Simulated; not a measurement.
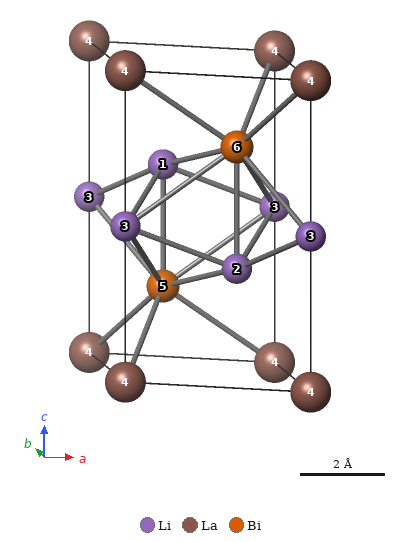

Figure 1. The structure as given in the input (ball-and-stick view of the cell of the calculation, seen slightly off an axis; atoms are numbered from 1 in the order of the input). An atom can appear more than once, as a periodic image. Near neighbours in the periodic cell (some may lie outside the picture): Li has 4 Bi at 2.82 to 2.95 Å and 3 Li at 2.94 Å; Li has 6 Bi at 3.29 Å and 6 Li at 2.94 Å; La has 6 Bi at 3.34 Å; Bi has 3 La at 3.34 Å and 7 Li at 2.82 to 3.29 Å.

## Single-point calculation of Li3LaBi2

Li3LaBi2 (P-3m1, 6 atoms in the cell), computed with DFT r2SCAN, scalar-relativistic, plane waves, PAW, no spin polarisation.

The structure derives from an entry of the Crystallography Open Database. Figures and captions count atoms from 1; the log counts them from 0 in places.

### Input
```yaml
crystal:
  lattice:
    - [4.71661986, 0.0, 0.0]
    - [-2.35830993, 4.08471261, 0.0]
    - [0.0, 0.0, 7.56816002]
  atoms:
    - { symbol: Li, position: [0.3333333333, 0.6666666667, 0.646] }
    - { symbol: Li, position: [0.6666666667, 0.3333333333, 0.354] }
    - { symbol: Li, position: [0.0, 0.0, 0.5] }
    - { symbol: La, position: [0.0, 0.0, 0.0] }
    - { symbol: Bi, position: [0.3333333333, 0.6666666667, 0.25575] }
    - { symbol: Bi, position: [0.6666666667, 0.3333333333, 0.74425] }
basis:
  ecutwfc: 500
kpoints:
  mp_grid: { grid: [6, 6, 4] }
hamiltonian:
  xc: r2scan
scf:
  occupations: { method: gaussian, width: 0.1 }
output:
  forces: true
  stress: true
  eigenvalues: true
```

Hardware: 8 threads of Arm Neoverse V1, 24 GiB of memory available, shared host.

Command:
```bash
dft run input.yaml --threads 8 --pin off --max-ram 14336MiB --backend cpu --events-out ev --progress --plain --runs-dir out
```

### What the program printed
```
Engine: dft, aarch64-unknown-linux-gnu
Pseudopotentials: kind: paw
Pseudopotential: Li, paw, valence charge 3, recommended cutoff 500 eV (meta_gga), Li.paw
Pseudopotential: La, paw, valence charge 11, recommended cutoff 500 eV (meta_gga), La.paw
Pseudopotential: Bi, paw, valence charge 15, recommended cutoff 500 eV (meta_gga), Bi.paw
Functional definition: r2SCAN
  parameter k0 = 0.174
  parameter k1 = 0.065
  parameter a1 = 4.9479
  exchange = r2scan_x(k0 = k0, k1 = k1, a1 = a1)
  correlation = r2scan_c
Crystal: 6 atoms, lattice volume = 145.808 Å³
Basis set: ecut = 500 eV, 3705 PW (Γ), exchange–correlation on 144×144×240 points (64 copies of the dense FFT grid, shifted against one another)
Bands: 31, of which v1, the nominal top of the filled ones, is band 25 counted from 1 (24 counted from 0)
Symmetry: 12 space group operations
Space group: P-3m1 (ITA 164), of the structure as read, at distance tolerance 5.3e-5 Å
k-points: 24 of 144
Non-local potential: Li, projectors of the file, l = 0: 3, l = 1: 2, l = 2: 1
Non-local potential: La, projectors of the file, l = 0: 3, l = 1: 2, l = 2: 2, l = 3: 3
Non-local potential: Bi, projectors of the file, l = 0: 2, l = 1: 2, l = 2: 2, l = 3: 2
PAW form: soft (Blöchl's): semilocal exchange-correlation on the pseudo side does not see the compensation charge
PAW frozen core: La, regenerated for the run's functional (the file was generated under x = pbe(κ = 0.804, μ = 0.2195149727645171), c = pbe(β = 0.06672455060314922))
PAW frozen core: Bi, regenerated for the run's functional (the file was generated under x = pbe(κ = 0.804, μ = 0.2195149727645171), c = pbe(β = 0.06672455060314922))
PAW one-centre angular grid: Li, 302 points (default); XC on 327 of its mesh's 2665 points in the sphere
PAW one-centre angular grid: La, 974 points (default); XC on 160 Gauss nodes
PAW one-centre angular grid: Bi, 590 points (default); XC on 160 Gauss nodes
Initial density: superposition of atomic densities (neutral atoms: chi_scale 0, normalization atom), corrected by the library's trained network
Initial wavefunctions: pseudopotential atomic-orbital guess
Functional: x = r2scan, c = r2scan; τ floored in thin density (d = 2e-4 eV/Å³)
SCF iter   1: F=—  HF=-31707.406036 eV  |F-HF|=—  |Δ(HF+E_count)|=         —  Δρ=6.29e-3  dr2=1.46e-1  dr2_τ=9.83e-3  ethr=1.77e-3  ⟨swp⟩=6.8  Hψ=3639  notcnv=0
preconditioner: auto → Resta (q_TF=auto, 2.283 Å⁻¹)  ε∞=4.7  [insulator: Δε(μ)=0.350 eV  Ē_g=6.364 eV  σ=0.100 eV  W_gap=0.98  n_scr=34 (ndim 8)  ℏωp=12.3 eV  f_vac=0.000  D(μ)=0.01/eV (n_scr^D=0)  ε∞_Penn≈4.7]
SCF iter   2: F=—  HF=-31707.497222 eV  |F-HF|=—  |Δ(HF+E_count)|=   9.12e-2  Δρ=2.74e-3  dr2=2.25e-2  dr2_τ=9.73e-4  ethr=2.91e-4  ⟨swp⟩=3.3  Hψ=1423  notcnv=0  defer=37
SCF iter   3: F=—  HF=-31707.497101 eV  |F-HF|=—  |Δ(HF+E_count)|=   1.21e-4  Δρ=9.85e-4  dr2=2.74e-3  dr2_τ=6.69e-5  ethr=4.50e-5  ⟨swp⟩=2.3  Hψ=1306  notcnv=0  defer=37
SCF iter   4: F=—  HF=-31707.497677 eV  |F-HF|=—  |Δ(HF+E_count)|=   5.76e-4  Δρ=3.49e-4  dr2=4.72e-4  dr2_τ=5.04e-6  ethr=5.48e-6  ⟨swp⟩=2.0  Hψ=1021  notcnv=0  defer=37
SCF iter   5: F=—  HF=-31707.497738 eV  |F-HF|=—  |Δ(HF+E_count)|=   6.11e-5  Δρ=7.83e-5  dr2=1.36e-5  dr2_τ=2.32e-7  ethr=9.43e-7  ⟨swp⟩=2.0  Hψ=947  notcnv=0  defer=37
SCF iter   6: F=—  HF=-31707.497725 eV  |F-HF|=—  |Δ(HF+E_count)|=   1.30e-5  Δρ=2.30e-5  dr2=1.60e-6  dr2_τ=2.60e-8  ethr=2.71e-8  ⟨swp⟩=2.0  Hψ=1350  notcnv=0  defer=37
SCF iter   7: F=—  HF=-31707.497725 eV  |F-HF|=—  |Δ(HF+E_count)|=   2.48e-7  Δρ=1.04e-5  dr2=5.17e-7  dr2_τ=3.80e-9  ethr=3.21e-9  ⟨swp⟩=2.0  Hψ=1193  notcnv=0  defer=37
SCF iter   8: F=-31707.497725 eV  HF=-31707.497725 eV  |F-HF|=3.86e-10  |Δ(HF+E_count)|=   2.12e-8  Δρ=1.94e-6  dr2=6.88e-9  dr2_τ=1.61e-10  ethr=2.00e-10  ⟨swp⟩=11.1  Hψ=4289  notcnv=0
SCF 1 converged in 8 iterations: F = -31707.497725 eV  dr2 = 6.88e-9
  greatest PAW one-centre occupation: 0.999 electrons in one spin orbital (limit 2), on the Li atom at site 1 (counted from 0), in its partial waves of l = 0
```

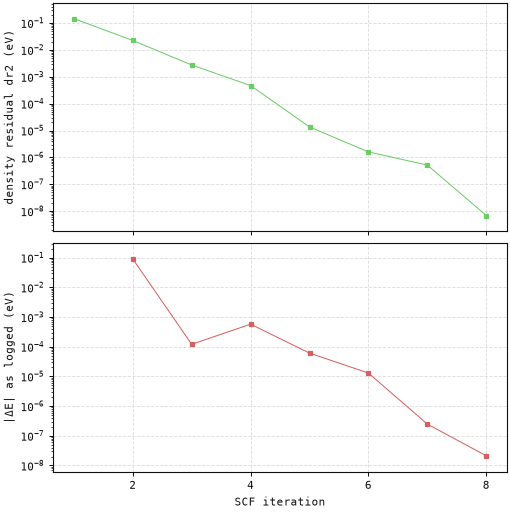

Figure 2. Convergence of the self-consistent field: density residual dr2 and size of the energy change against the SCF iteration. The residual falls at every step.

```
SCF converged after 8 iterations
Free energy (F): -31707.497725 eV
Harris-Foulkes:  -31707.497725 eV  (|F-HF|=3.86e-10)
Internal energy: -31707.497684 eV  (E = F + TS)
E sigma→0 (E₀):  -31707.497704 eV
Entropy (-TS):   -0.000042 eV (-0.007 meV/atom)
Fermi energy:    8.402338 eV
--- Per-component energies (eV) ---
  E_band       = -568.706626
  E_kinetic    = 863.790951
  E_local      = -4010.519512  (includes V_loc(G=0)·N_el)
  E_nonlocal   = 1111.868259
  E_hartree    = 1327.878233
  E_xc         = -443.722238
  E_vxc        = -515.977045  (∫ρ·V_xc dr)
  E_paw        = -26883.642276  (= ΣΔE_a)
  E_vpaw       = -705.920574  (= ΣTr[D̂ρ^β])
  E_aug_tail   = -0.000824  (compensation charges beyond the density's cutoff)
  E_vtau       = 32.293127  (kinetic-family band-sum trace: ∫τ·v_τ [+ j·A + Jᵃ·Aᵃ] dr)
  E_ewald      = -3674.969883
  E_core_change = 1.819607  (= ΣΔE_core)
  E_smearing   = -0.000042  (= −TS)
  E_closure    = 0.000000  (closes the sum)
  Σ components = -31707.497725   (vs F -31707.497725, Δ=0.00e0)
--- Forces (eV/Å), atoms counted from 1 ---
  atom   1  Li    -0.00000000    -0.00000000    -0.05980690
  atom   2  Li     0.00000000     0.00000000     0.05980690
  atom   3  Li     0.00000000     0.00000000     0.00000000
  atom   4  La    -0.00000000    -0.00000000     0.00000000
  atom   5  Bi     0.00000000     0.00000000     0.05740371
  atom   6  Bi     0.00000000    -0.00000000    -0.05740371
  max |Σ_I F_I| component: 1.39e-17 eV/Å
--- Stress (GPa, compression-positive) ---
        0.555026       0.000000       0.000000
        0.000000       0.555026       0.000000
        0.000000       0.000000       0.452680
  P = ⅓ Tr σ = 0.5209 GPa (5.209 kbar)
--- Band table (eV; the first three rows and the last of 24) ---
  k-point 0: bands = ["-40.3624", "-39.5926", "-39.5906", "-26.0422", "-14.3303", "-14.3303", "-14.3254", "-14.3254", "-14.2991", "-14.2966", "-14.2902", "-14.2902", "-14.2873", "-14.2873", "-9.4270", "-9.2360", "-9.2360", "-2.9557", "-2.1098", "4.3799", "6.6265", "6.6265", "8.0781", "8.0781", "8.2293", "9.6954", "9.8799", "9.8799", "10.0001", "10.1411", "10.1411"]
  k-point 1: bands = ["-40.3624", "-39.5926", "-39.5906", "-26.0422", "-14.3331", "-14.3331", "-14.3224", "-14.3224", "-14.2991", "-14.2966", "-14.2906", "-14.2906", "-14.2869", "-14.2869", "-9.4277", "-9.2360", "-9.2360", "-2.8521", "-2.2504", "4.7684", "6.7106", "6.7106", "7.2286", "7.8845", "7.8845", "9.7663", "9.7663", "9.8134", "9.9550", "10.1767", "10.1767"]
  k-point 2: bands = ["-40.3624", "-39.5926", "-39.5906", "-26.0422", "-14.3349", "-14.3349", "-14.3206", "-14.3206", "-14.2990", "-14.2966", "-14.2909", "-14.2909", "-14.2867", "-14.2867", "-9.4284", "-9.2360", "-9.2360", "-2.6380", "-2.5004", "5.7010", "5.9290", "6.8216", "6.8216", "7.6776", "7.6776", "9.6686", "9.6686", "9.7957", "9.9227", "10.1945", "10.1945"]
  k-point 23: bands = ["-40.3623", "-39.5916", "-39.5916", "-26.0332", "-14.3321", "-14.3244", "-14.3244", "-14.3123", "-14.2939", "-14.2939", "-14.2874", "-14.2871", "-14.2865", "-14.2865", "-9.3818", "-9.3818", "-9.3228", "-2.2306", "-2.2306", "5.2853", "5.2853", "5.4595", "5.4684", "6.7579", "6.7579", "9.7662", "9.7662", "9.8873", "10.1525", "10.2154", "10.2154"]
```

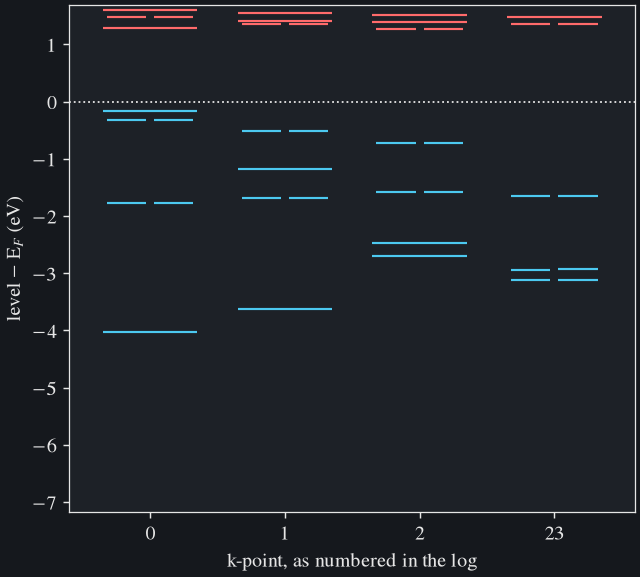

Figure 3. Kohn–Sham levels near the Fermi level (dotted) at the few k-points that the log prints; levels within 0.02 eV of each other stand side by side. Among these points the highest filled and lowest empty levels are 1.44 eV apart; the gap on the full mesh, 0.37 eV, has an edge at a point that isn't printed.

### Results in brief

```tsv
quantity	value
outcome	converged
space group (tolerance 0.01 Å)	P-3m1 (164)
electrons treated	50
free energy	−31707.4977 eV
Fermi energy	8.402 eV
gap on the k-point mesh	0.37 eV
pressure	0.52 GPa
largest force (length of the vector)	0.060 eV/Å
wall time	2.9 s (CPU time 20 s)
peak memory	1 GiB
```

### Notes

Spin–orbit coupling is left out, which matters for Bi.
